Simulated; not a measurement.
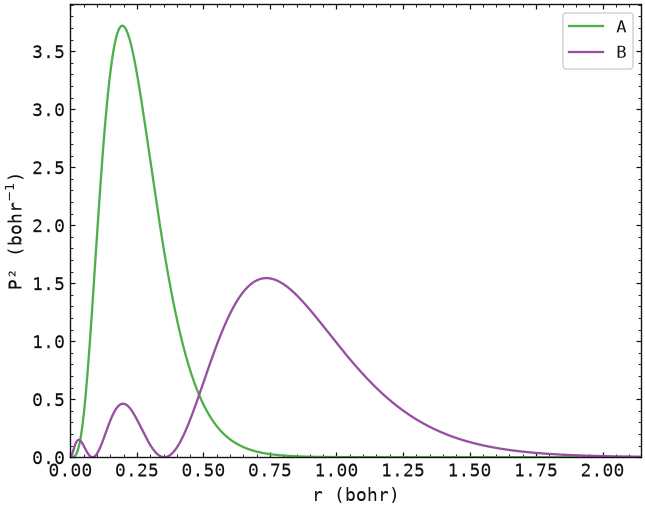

The radial probability densities P² of 2p up and 3s up. A is 2p up; B is 3s up. 2p up: outer maximum at 0.195 bohr, ⟨r⟩ = 0.255 bohr, 0 nodes, eigenvalue −721.5 eV; 3s up: outer maximum at 0.736 bohr, ⟨r⟩ = 0.825 bohr, 2 nodes, eigenvalue −185.4 eV.

Atomic calculation, with input and output: Cr⁶⁺

- system: the chromium ion Cr⁶⁺ in the configuration [He] 2s2 2p5 3s2 3p6 3d1 (high spin).
- method: scalar-relativistic Kohn-Sham, LDA (Slater exchange, Perdew-Wang correlation), spin-polarised, spherical densities, finite nucleus (the in-house radial solver)

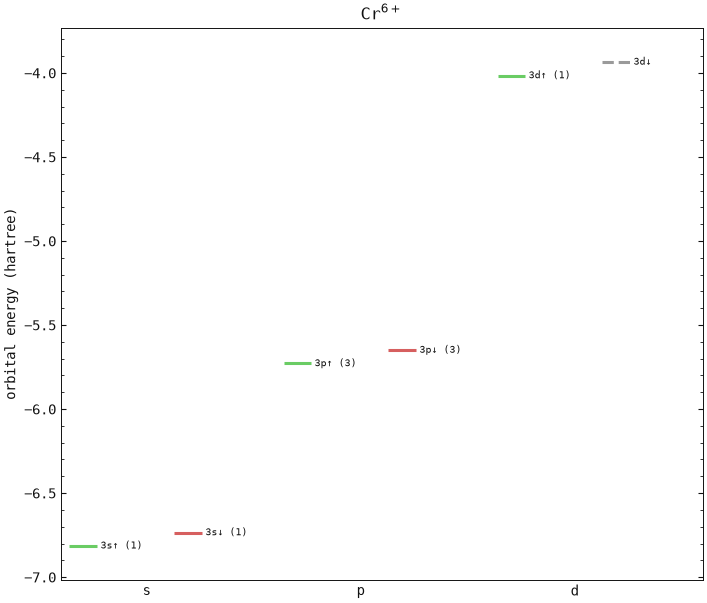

The outer levels are drawn (occupations in brackets, up spins at the left of each column and down spins at the right, empty levels dashed). The highest occupied level is 3d up at −4.02 hartree. From the top down the occupied levels run 3d up (−4.02 hartree), 3p down (−5.65 hartree), 3p up (−5.73 hartree), 3s down (−6.73 hartree), 3s up (−6.81 hartree). The lowest empty level drawn is 3d down at −3.93 hartree. The largest exchange splitting (down less up) among the shells drawn in both spins is that of 3d, 0.0807 hartree. The open 2p shell lies under a filled one.

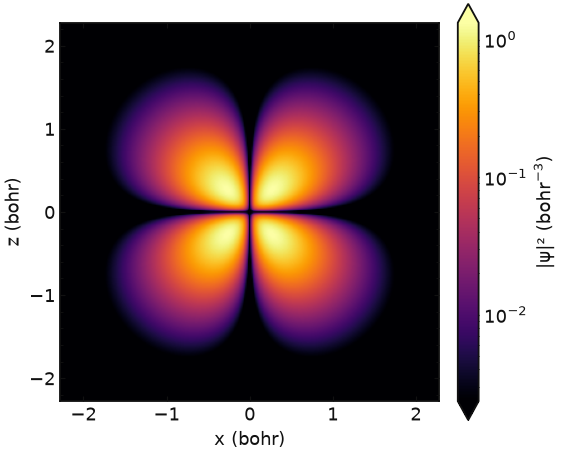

The 3d(xz) orbital of down spin. The radial function comes from the spherical calculation and is multiplied by a real spherical harmonic; the overall sign is chosen so that the largest lobe of P(r) is positive; at the scalar-relativistic level it is the large component. In the xz plane through the nucleus, the colour gives |ψ|² on a logarithmic scale. It has the nodal planes xy and yz and no radial node. The maximum of P² lies at 0.670 bohr, ⟨r⟩ = 0.856 bohr, 90 % of the charge lies within 1.37 bohr, and the eigenvalue is −107.1 eV (the orbital is empty).

These pictures come from the run below.

## Input
```
Z 24
configuration [He] 2s2 2p5 3s2 3p6 3d1
relativity scalar-relativistic
functional lda,pw
spin polarised
nucleus finite rms 3.6452 fm
c 137.035999084
```

Energies in input and log are in hartree, lengths in bohr (the nuclear radius in fm).

## The program's output
```
1s      1   1.0000        -222.29277404
2s      1   1.0000         -30.19030108
2p      1   3.0000         -26.51597568
3s      1   1.0000          -6.81337149
3p      1   3.0000          -5.72874003
3d      1   1.0000          -4.01543502
1s      2   1.0000        -222.14549245
2s      2   1.0000         -29.94895182
2p      2   2.0000         -26.24524864
3s      2   1.0000          -6.73446468
3p      2   3.0000          -5.64902862
3d      2   0.0000          -3.93477930
Etot -1017.150338175716
Ekin 1027.39251422263
Encl -2345.3073547695576
Eh 342.3004172562055
Exc -41.53591488499399
err 2.0161809733865762e-09
it 14
```

## Orbitals

```tsv
orbital	occupation	energy (eV)	⟨r⟩ (bohr)	outer maximum (bohr)
1s up	1	−6048.9	0.06365	0.0417
1s down	1	−6044.9	0.06362	0.0417
2s up	1	−821.520	0.2894	0.242
2s down	1	−814.952	0.2899	0.242
2p up	3	−721.536	0.2547	0.195
2p down	2	−714.170	0.2553	0.195
3s up	1	−185.401	0.8255	0.736
3s down	1	−183.254	0.8293	0.739
3p up	3	−155.887	0.8421	0.736
3p down	3	−153.718	0.8475	0.740
3d up	1	−109.266	0.8454	0.662
3d down	0	−107.071	0.8559	0.670
```

## Slater integrals of the outer shells (hartree)

```tsv
integral	value
F0(3d,3d)	1.0758
F2(3d,3d)	0.5292
F4(3d,3d)	0.3361
F0(3d,3p)	1.0671
F2(3d,3p)	0.5212
G1(3d,3p)	0.6241
G3(3d,3p)	0.3924
F0(3d,3s)	1.0772
```

## Key numbers

- outcome: converged
- total energy: −1017.1503 hartree
- kinetic energy: 1027.3925 hartree
- electron–nucleus energy: −2345.3074 hartree
- Hartree energy: 342.300417 hartree
- exchange–correlation energy: −41.535915 hartree
- radius at density 0.001 e/bohr³: 2.20 bohr
- SCF iterations: 14
- hardware: 1 CPU thread, shared host

The run behind this needed 0.11 s of wall time on one thread (processor not recorded).
